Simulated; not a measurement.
**TiRe: a relaxation**

Wanted: a converged relaxation for TiRe, and a check of what comes out. The structure is shown as the input types it.

Program: an electronic-structure code. Level of theory: Kohn-Sham DFT, with the functional, basis and potentials that each input names (as first typed). These are calculated values, not measurements.

## (1) The structure to begin with

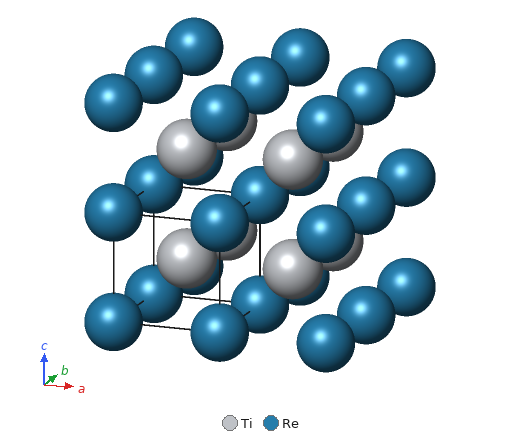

Start, viewed slightly off an axis; titanium light grey, rhenium blue. 2×2×2 cells are drawn. Atoms on the faces are drawn again on the opposite ones.

Coordinates:

```cif
data_structure
_symmetry_space_group_name_H-M 'Pm-3m'
_symmetry_Int_Tables_number 221
_cell_length_a 3.1180
_cell_length_b 3.1180
_cell_length_c 3.1180
_cell_angle_alpha 90.000
_cell_angle_beta 90.000
_cell_angle_gamma 90.000
_cell_volume 30.31
loop_
_atom_site_label
_atom_site_type_symbol
_atom_site_symmetry_multiplicity
_atom_site_Wyckoff_symbol
_atom_site_fract_x
_atom_site_fract_y
_atom_site_fract_z
_atom_site_occupancy
Ti1 Ti 1 b 0.50000 0.50000 0.50000 1
Re1 Re 1 a 0.00000 0.00000 0.00000 1
```

## (2) Running it

File input.yaml:

```yaml
crystal:
  lattice:
    - [3.118, 0.0, 0.0]
    - [0.0, 3.118, 0.0]
    - [0.0, 0.0, 3.118]
  atoms:
    - { symbol: Ti, position: [0.5, 0.5, 0.5] }
    - { symbol: Re, position: [0.0, 0.0, 0.0] }
kpoints:
  mp_grid: { grid: [10, 10, 10] }
scf:
  occupations: { method: fermi_dirac, width: 0.1 }
  max_iter: 60
hamiltonian:
  xc: r2scan
  pseudopotentials: { kind: paw }
  hubbard: { sites: [{ species: Ti, l: f, u_eff: 4.0 }] }
relax:
  f_tol: 0.002
  max_steps: 80
  cell: {}
output:
  forces: true
  stress: true
```

On the command line:

```bash
> dft run input.yaml --threads 1 --pin off --max-ram 3072MiB --backend cpu --events-out ev --progress --plain --runs-dir out
```

The program printed:

```text
Error: inconsistent input (hamiltonian.hubbard.sites[].l, hamiltonian.hubbard.sites[].shell): the file of Ti doesn't list 4f, and it can't be added: PBE doesn't bind the shell 4f of the free atom, whose level lies at +1.05 eV. Type an atom or ion with it (hamiltonian.pseudopotentials.projection_atoms), take another file or name another shell
```

It took 0.28 s on 1 thread of Intel Xeon Platinum 8488C (Sapphire Rapids), shared host; peak memory 0.1 GiB.

## (3) Reading the log

Nothing was computed: the input was turned down at the start. It says: «inconsistent input (hamiltonian.hubbard.sites[].l, hamiltonian.hubbard.sites[].shell): the file of Ti doesn't list 4f, and it can't be added: PBE doesn't bind the shell 4f of the free atom, whose level lies at +1.05 eV ...»

The suspect setting: hamiltonian.hubbard.sites is [{species: Ti, l: f, u_eff: 4.0}]. U was placed on a shell that is absent, full or empty, where it has nothing to correct.

Fix: delete hamiltonian.hubbard.sites.

## (4) Second try

Level of this run: DFT, r2SCAN, PAW with the program's default frozen-core files, scalar-relativistic; relaxation of cell and atoms.

Other changes include scf.max_iter.

input.yaml: that of step 2 with these lines changed.

```diff
@@ -12,3 +12,2 @@
   occupations: { method: fermi_dirac, width: 0.1 }
-  max_iter: 60
 hamiltonian:
@@ -16,3 +15,2 @@
   pseudopotentials: { kind: paw }
-  hubbard: { sites: [{ species: Ti, l: f, u_eff: 4.0 }] }
 relax:
```

On the command line:

```bash
> dft run input.yaml --threads 1 --pin off --max-ram 3072MiB --backend cpu --events-out ev --progress --plain --runs-dir out
```

Excerpt of the output:

```text
[...]
Basis set: ecut = 500 eV, 751 PW (Γ), exchange–correlation on 96×96×96 points (64 copies of the dense FFT grid, shifted against one another)
[...]
k-points: 56 of 1000
[...]
SCF iter   1: F=—  HF=-13386.086506 eV  |F-HF|=—  |Δ(HF+E_count)|=         —  Δρ=3.13e-2  dr2=4.84e-1  dr2_τ=1.18e-1  ethr=1.77e-3  ⟨swp⟩=4.6  Hψ=4198  notcnv=0
preconditioner: auto → none  [metal: Δε(μ)=0.009 eV  Ē_g=5.277 eV  σ=0.100 eV  W_gap=0.02  n_scr=6 (ndim 8)  ℏωp=22.4 eV  f_vac=0.000  D(μ)=1.59/eV (n_scr^D=18)  sad-step TF]
SCF iter   2: F=—  HF=-13386.080374 eV  |F-HF|=—  |Δ(HF+E_count)|=   6.13e-3  Δρ=1.56e-2  dr2=1.09e-1  dr2_τ=4.61e-2  ethr=1.77e-3  ⟨swp⟩=2.0  Hψ=1684  notcnv=0
[...]
relax step   1: F+E_penalty+E_count = -13386.07534922 eV  Δ(F+E_penalty+E_count) = +0.000e0 eV  max|allowed force component| = 2.505e-29 eV/Å  Δτ_max = 0.0000 Å  P = -3.124 GPa  Ω = 30.313 Å³  (9 SCF iters, dr2 threshold 1.00e-7 eV, accepted)
[...]
Basis set: ecut = 500 eV, 739 PW (Γ), exchange–correlation on 96×96×96 points (64 copies of the dense FFT grid, shifted against one another)
[...]
relax step   2: F+E_penalty+E_count = -13386.07177717 eV  Δ(F+E_penalty+E_count) = +3.572e-3 eV  max|allowed force component| = 9.466e-30 eV/Å  Δτ_max = 0.0000 Å  P = +4.653 GPa  Ω = 29.357 Å³  energy of the carried Pulay correction = +3.663e-4 eV  (7 SCF iter
[...]
relax step   3: F+E_penalty+E_count = -13386.07946860 eV  Δ(F+E_penalty+E_count) = -4.119e-3 eV  max|allowed force component| = 1.775e-30 eV/Å  Δτ_max = 0.0000 Å  P = -0.092 GPa  Ω = 29.921 Å³  energy of the carried Pulay correction = +1.486e-4 eV  (11 SCF ite
[...]
relax step   4: F+E_penalty+E_count = -13386.07947622 eV  Δ(F+E_penalty+E_count) = -7.621e-6 eV  max|allowed force component| = 4.996e-30 eV/Å  Δτ_max = 0.0000 Å  P = +0.000 GPa  Ω = 29.910 Å³  energy of the carried Pulay correction = +1.529e-4 eV  (3 SCF iter
[...]
SCF iter   5: F=—  HF=-13386.079326 eV  |F-HF|=—  |Δ(HF+E_count)|=  3.31e-10  Δρ=7.99e-7  dr2=6.04e-11  dr2_τ=4.06e-11  ethr=1.00e-12  ⟨swp⟩=2.9  Hψ=1783  notcnv=0
SCF iter   6: F=-13386.079326 eV  HF=-13386.079326 eV  |F-HF|=3.64e-12  |Δ(HF+E_count)|=  8.55e-11  Δρ=1.19e-7  dr2=1.35e-12  dr2_τ=1.16e-12  ethr=1.00e-12  ⟨swp⟩=5.3  Hψ=3851  notcnv=0
[...]
relax step   5: F+E_penalty+E_count = -13386.07932627 eV  Δ(F+E_penalty+E_count) = +1.499e-4 eV  max|allowed force component| = 7.396e-30 eV/Å  Δτ_max = 0.0000 Å  P = -0.005 GPa  Ω = 29.910 Å³  stress off target by 5.18e-3 GPa  SCF on the basis re-selected at 
[...]
SCF converged after 6 iterations
Free energy (F): -13386.079326 eV
[...]
E sigma→0 (E₀):  -13386.054999 eV
[...]
Fermi energy:    19.058368 eV
[...]
  P = ⅓ Tr σ = -0.0052 GPa (-0.052 kbar)
--- Relaxed structure (4 steps of the walk, 3 accepted, 1 SCFs on fresh bases) ---
[...]
```

Run time: 13 s. Hardware: 1 thread of Intel Xeon Platinum 8488C (Sapphire Rapids), shared host; peak memory 0.47 GiB.

## (5) Results

| quantity | value |
| --- | --- |
| first try | refused |
| cause | U on a missing shell |
| second try | converged |
| energy (zero set by the potentials) | -13386.0793 eV |
| pressure | -0.01 GPa |
| gap on the mesh | none (metal on this mesh) |
| largest force | 0.000 eV/Å |

The second try converges.
